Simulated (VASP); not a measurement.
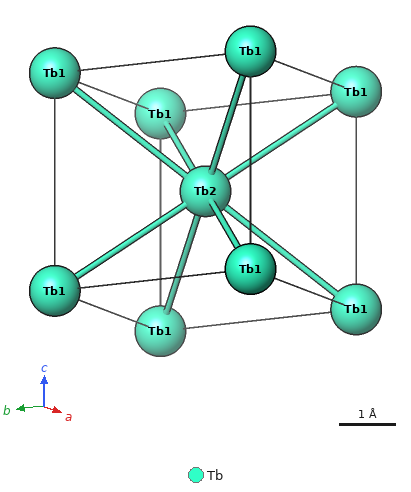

*The structure (ball-and-stick view of the cell of the calculation, seen at an oblique angle; atoms are numbered from 1 in the order of the input).*

Near neighbours in the crystal (not all of them lie inside the picture): Tb has 8 Tb at 3.48 Å.

# Run report: Tb, hyperfine calculation (part 1 of 2)

Tb (Im-3m, 2 atoms in the cell), computed with Kohn-Sham DFT of a periodic cell, SCAN with D4, VASP PAW PBE potentials, recommended, 4f in core, spin-polarised (VASP 6.6.1).

The structure derives from an entry of the Crystallography Open Database.

OSZICAR
```
N       E                     dE             d eps       ncg     rms          rms(c)
DAV:   1    -0.142718842633E+02   -0.14272E+02   -0.88840E+03  1520   0.905E+02
DAV:   2    -0.792885644708E+02   -0.65017E+02   -0.62671E+02  1575   0.242E+02
DAV:   3    -0.816281537119E+02   -0.23396E+01   -0.22540E+01  2094   0.291E+01
DAV:   4    -0.816668552469E+02   -0.38702E-01   -0.38515E-01  1813   0.377E+00
DAV:   5    -0.816676292539E+02   -0.77401E-03   -0.77330E-03  2188   0.486E-01    0.385E+01
DAV:   6    -0.924095947763E+02   -0.10742E+02   -0.19982E+00  1851   0.104E+01    0.176E+01
DAV:   7    -0.932944330223E+02   -0.88484E+00   -0.28135E+00  1845   0.964E+00    0.912E+00
DAV:   8    -0.934050916076E+02   -0.11066E+00   -0.15302E+00  1808   0.583E+00    0.517E+00
DAV:   9    -0.933284447791E+02    0.76647E-01   -0.28717E-01  1649   0.348E+00    0.133E+00
DAV:  10    -0.933447115854E+02   -0.16267E-01   -0.42198E-02  1875   0.125E+00    0.606E-01
DAV:  11    -0.933443525541E+02    0.35903E-03   -0.59009E-03  1955   0.552E-01    0.451E-01
DAV:  12    -0.933440371096E+02    0.31544E-03   -0.10311E-03  1730   0.263E-01    0.106E-01
DAV:  13    -0.933440657757E+02   -0.28666E-04   -0.81179E-04  1723   0.221E-01    0.228E-02
DAV:  14    -0.933441077814E+02   -0.42006E-04   -0.14160E-04  1823   0.976E-02    0.167E-02
DAV:  15    -0.933441798194E+02   -0.72038E-04   -0.73284E-05  1676   0.790E-02    0.576E-03
DAV:  16    -0.933442167686E+02   -0.36949E-04   -0.74016E-05  1688   0.726E-02    0.964E-03
DAV:  17    -0.933442298066E+02   -0.13038E-04   -0.26171E-06  1955   0.147E-02    0.211E-03
DAV:  18    -0.933442323740E+02   -0.25674E-05   -0.11708E-06  1609   0.104E-02    0.993E-04
DAV:  19    -0.933442341270E+02   -0.17531E-05   -0.54751E-07  1408   0.675E-03    0.135E-03
DAV:  20    -0.933442338778E+02    0.24923E-06   -0.10941E-07  1111   0.289E-03
   1 F= -.93453612E+02 E0= -.93450809E+02  d E =-.560560E-02  mag=    -0.0000
```

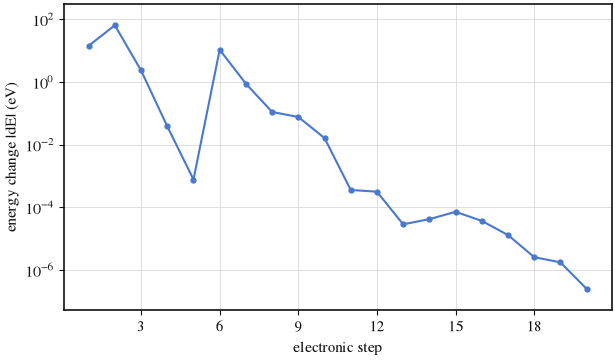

*Convergence of the self-consistent field: energy change |dE| against the electronic step.*

It takes 20 electronic steps. The density is held fixed in the first few steps, and dE rises again when its update begins.

Parts of OUTCAR
```
SYSTEM = Tb
   PREC = Accurate
   ENCUT = 520
   EDIFF = 1E-6
   ISMEAR = 0
   LREAL = .FALSE.
   LASPH = .TRUE.
   NELM = 120
   ISIF = 2
   ISPIN = 2
   LORBIT = 11
   NUPDOWN = 0
   METAGGA = SCAN
   IVDW = 13

 ion  position               nearest neighbor table
   1  0.000  0.000  0.000-   2 3.48   2 3.48   2 3.48   2 3.48   2 3.48   2 3.48   2 3.48   2 3.48

   2  0.500  0.500  0.500-   1 3.48   1 3.48   1 3.48   1 3.48   1 3.48   1 3.48   1 3.48   1 3.48

  LATTYP: Found a simple cubic cell.
 ALAT       =     4.0200000000

  Lattice vectors:

 A1 = (   4.0200000000,   0.0000000000,   0.0000000000)
 A2 = (   0.0000000000,   4.0200000000,   0.0000000000)
 A3 = (   0.0000000000,   0.0000000000,   4.0200000000)

Analysis of symmetry for initial positions (statically):
=====================================================================
 Subroutine PRICEL returns following result:

  LATTYP: Found a body centered cubic cell.
 ALAT       =     4.0200000000

  Lattice vectors:

 A1 = (   2.0100000000,   2.0100000000,  -2.0100000000)
 A2 = (  -2.0100000000,   2.0100000000,   2.0100000000)
 A3 = (   2.0100000000,  -2.0100000000,   2.0100000000)

   2 primitive cells build up your supercell.

 Routine SETGRP: Setting up the symmetry group for a
 simple cubic supercell.

 Subroutine GETGRP returns: Found 48 space group operations
 (whereof 48 operations were pure point group operations)
 out of a pool of 48 trial point group operations.

The static configuration has the point symmetry O_h .

Analysis of symmetry for dynamics (positions and initial velocities):
=====================================================================
 Subroutine PRICEL returns following result:

  LATTYP: Found a body centered cubic cell.
 ALAT       =     4.0200000000

  Lattice vectors:

 A1 = (   2.0100000000,   2.0100000000,  -2.0100000000)
 A2 = (  -2.0100000000,   2.0100000000,   2.0100000000)
 A3 = (   2.0100000000,  -2.0100000000,   2.0100000000)

   2 primitive cells build up your supercell.

 Routine SETGRP: Setting up the symmetry group for a
 simple cubic supercell.

 Subroutine GETGRP returns: Found 48 space group operations
 (whereof 48 operations were pure point group operations)
 out of a pool of 48 trial point group operations.

The dynamic configuration has the point symmetry O_h .

Analysis of structural, dynamic, and magnetic symmetry:
=====================================================================
 Subroutine PRICEL returns following result:

  LATTYP: Found a body centered cubic cell.
 ALAT       =     4.0200000000

  Lattice vectors:

 A1 = (   2.0100000000,   2.0100000000,  -2.0100000000)
 A2 = (  -2.0100000000,   2.0100000000,   2.0100000000)
 A3 = (   2.0100000000,  -2.0100000000,   2.0100000000)

   2 primitive cells build up your supercell.

 Routine SETGRP: Setting up the symmetry group for a
 simple cubic supercell.

 Subroutine GETGRP returns: Found 48 space group operations
 (whereof 48 operations were pure point group operations)
 out of a pool of 48 trial point group operations.

The overall configuration has the point symmetry O_h .

 Subroutine INISYM returns: Found 48 space group operations
 (whereof 48 operations are pure point group operations),
 and found     2 'primitive' translations

----------------------------------------------------------------------------------------

                                     Primitive cell

  volume of cell :      32.4824

  direct lattice vectors                    reciprocal lattice vectors
     2.010000000  2.010000000 -2.010000000     0.248756219  0.248756219  0.000000000
    -2.010000000  2.010000000  2.010000000    -0.000000000  0.248756219  0.248756219
     2.010000000 -2.010000000  2.010000000     0.248756219  0.000000000  0.248756219

  length of vectors
     3.481422123  3.481422123  3.481422123     0.351794419  0.351794419  0.351794419

  position of ions in fractional coordinates (direct lattice)
     0.000000000  0.000000000  0.000000000

  ion indices of the primitive-cell ions
   primitive index   ion index
                 1           1

----------------------------------------------------------------------------------------

 KPOINTS: Automatic mesh

Automatic generation of k-mesh.
 Grid dimensions read from file:
 generate k-points for:    7    7    7

 Generating k-lattice:

  Cartesian coordinates                     Fractional coordinates (reciprocal lattice)
     0.035536603  0.000000000  0.000000000     0.142857143  0.000000000  0.000000000
     0.000000000  0.035536603  0.000000000     0.000000000  0.142857143  0.000000000
     0.000000000  0.000000000  0.035536603     0.000000000  0.000000000  0.142857143

  Length of vectors
     0.035536603  0.035536603  0.035536603

  Shift w.r.t. Gamma in fractional coordinates (k-lattice)
     0.000000000  0.000000000  0.000000000

 Subroutine IBZKPT returns following result:
 ===========================================

 Found     20 irreducible k-points:

 Following reciprocal coordinates:
            Coordinates               Weight
  0.000000  0.000000  0.000000      1.000000
  0.142857  0.000000  0.000000      6.000000
  0.285714  0.000000  0.000000      6.000000
  0.428571  0.000000  0.000000      6.000000
  0.142857  0.142857  0.000000     12.000000
  0.285714  0.142857  0.000000     24.000000
  0.428571  0.142857  0.000000     24.000000
  0.285714  0.285714  0.000000     12.000000
  0.428571  0.285714  0.000000     24.000000
  0.428571  0.428571  0.000000     12.000000
  0.142857  0.142857  0.142857      8.000000
  0.285714  0.142857  0.142857     24.000000
  0.428571  0.142857  0.142857     24.000000
  0.285714  0.285714  0.142857     24.000000
  0.428571  0.285714  0.142857     48.000000
  0.428571  0.428571  0.142857     24.000000
  0.285714  0.285714  0.285714      8.000000
  0.428571  0.285714  0.285714     24.000000
  0.428571  0.428571  0.285714     24.000000
  0.428571  0.428571  0.428571      8.000000
   k-points           NKPTS =     20   k-points in BZ     NKDIM =     20   number of bands    NBANDS=     19
   number of dos      NEDOS =    301   number of ions     NIONS =      2
   total plane-waves  NPLWV =  27000
   dimension x,y,z NGX =    30 NGY =   30 NGZ =   30
   dimension x,y,z NGXF=    60 NGYF=   60 NGZF=   60
   ions per type =               2
   NGX,Y,Z   is equivalent  to a cutoff of  12.41, 12.41, 12.41 a.u.
   NGXF,Y,Z  is equivalent  to a cutoff of  24.81, 24.81, 24.81 a.u.
 SYSTEM =  Tb
   PREC   = accura    normal or accurate (medium, high low for compatibility)
   ISTART =      0    job   : 0-new  1-cont  2-samecut
   ICHARG =      2    charge: 1-file 2-atom 10-const
   ISPIN  =      2    spin polarized calculation?
   LNONCOLLINEAR =      F non collinear calculations
   LSORBIT =      F    spin-orbit coupling
   LASPH  =      T    aspherical Exc in radial PAW
   ENCUT  =  520.0 eV  38.22 Ry    6.18 a.u.   7.47  7.47  7.47*2*pi/ulx,y,z
   NELM   =    120;   NELMIN=  2; NELMDL= -5     # of ELM steps
   EDIFF  = 0.1E-05   stopping-criterion for ELM
   LREAL  =      F    real-space projection
   EDIFFG = 0.1E-04   stopping-criterion for IOM
   NSW    =      0    number of steps for IOM
   IBRION =     -1    ionic relax: 0-MD 1-quasi-New 2-CG
   NFREE  =      0    steps in history (QN), initial steepest desc. (CG)
   ISIF   =      2    stress and relaxation
   ISYM   =      2    0-nonsym 1-usesym 2-fastsym
   POTIM  = 0.5000    time-step for ionic-motion
   TEBEG  =    0.0;   TEEND  =   0.0 temperature during run
   PSTRESS=    0.0 pullay stress
   NELECT =      18.0000    total number of electrons
   NUPDOWN=       0.0000    fix difference up-down
   EMIN   =  10.00;   EMAX   =-10.00  energy-range for DOS
   EFERMI =   0.00;   METHOD = LEGACY
   ISMEAR =     0;   SIGMA  =   0.05  broadening in eV -4-tet -1-fermi 0-gaus
   EFERMI_NEDOS =   21; number of points for ismear=-14 and -15
   IALGO  =     38    algorithm
   IMIX   =      4    mixing-type and parameters
     AMIX     =   0.40;   BMIX     =  1.00
     AMIX_MAG =   1.60;   BMIX_MAG =  1.00
  volume/ion in A,a.u.               =      32.48       219.20
  Fermi-wavevector in a.u.,A,eV,Ry     =   1.067267  2.016842 15.497827  1.139058
  Thomas-Fermi vector in A             =   2.202878
   LORBIT       =     11    0 simple, 1 ext, 2 COOP (PROOUT), +10 PAW based schemes
   METAGGA = SCAN    functional components
   LHFCALC =     F    Hartree Fock is set to
   AEXX    =    0.0000 exact exchange contribution
   IVDW    =    13    specifies the selected vdW correction
   VDW_S6         =  1.00000000  s6, scaling of the dipole-dipole dispersion
   VDW_S8         =  1.46126056  s8, scaling of the dipole-quadrupole dispersion
   VDW_A1         =  0.62930855  a1, scaling of the critical radii
   VDW_A2         =  6.31284039  a2, offset of the critical radii
   VDW_S9         =  1.00000000  s9, scaling of the three-body dispersion
   VDW_RADIUS     = 31.75063494  two-body interaction cutoff (in Angstroms)
   VDW_CNRADIUS   = 15.87531747  CN, coordination number cutoff (in Angstroms)
   LEPSILON=     F    determine dielectric tensor
   LRPA    =     F    only Hartree local field effects (RPA)
 spin polarized calculation
 Gauss-broadening in eV      SIGMA  =   0.05
  energy-cutoff  :      520.00
  volume of cell :       64.96
 maximum number of plane-waves:      1767
 NGX is ok and might be reduce to    30
   NGX = 15   NGY = 15   NGZ = 15

 number of electron      18.0000002 magnetization       0.0000426

 number of electron      18.0000002 magnetization      -0.0000014

 Free energy of the ion-electron system (eV)
  ---------------------------------------------------
  ext. energy  EPLUGINS =         0.00000000
  ---------------------------------------------------
  free energy    TOTEN  =       -93.34423388 eV

  energy without entropy =      -93.33862828  energy(sigma->0) =      -93.34143108

 E-fermi :   3.2407     XC(G=0): -10.4515     alpha+bet : -9.8370

 val. band max:        3.2309513823   @ k =   0.4286   0.4286   0.4286
 cond. band min:       3.2917481938   @ k =   0.4286   0.4286   0.1429
 fundamental gap:      0.0607968115
 Fermi energy:         3.2406559302

 spin component 1

 k-point     1 :       0.0000    0.0000    0.0000
  band No.  band energies     occupation
      1     -20.1817      1.00000
      2     -20.1817      1.00000
      3     -20.1817      1.00000
      4     -19.6804      1.00000
      5     -19.6804      1.00000
      6     -19.6804      1.00000
      7      -2.0698      1.00000
      8       1.4053      1.00000
      9       1.4053      1.00000
     10       5.0825      0.00000
     11       5.0825      0.00000
     12       5.0826      0.00000
     13       7.1931      0.00000
     14       7.1932      0.00000
     15       9.4040      0.00000
     16       9.4041      0.00000
     17       9.4043      0.00000
     18       9.4816      0.00000
     19       9.4817      0.00000
```
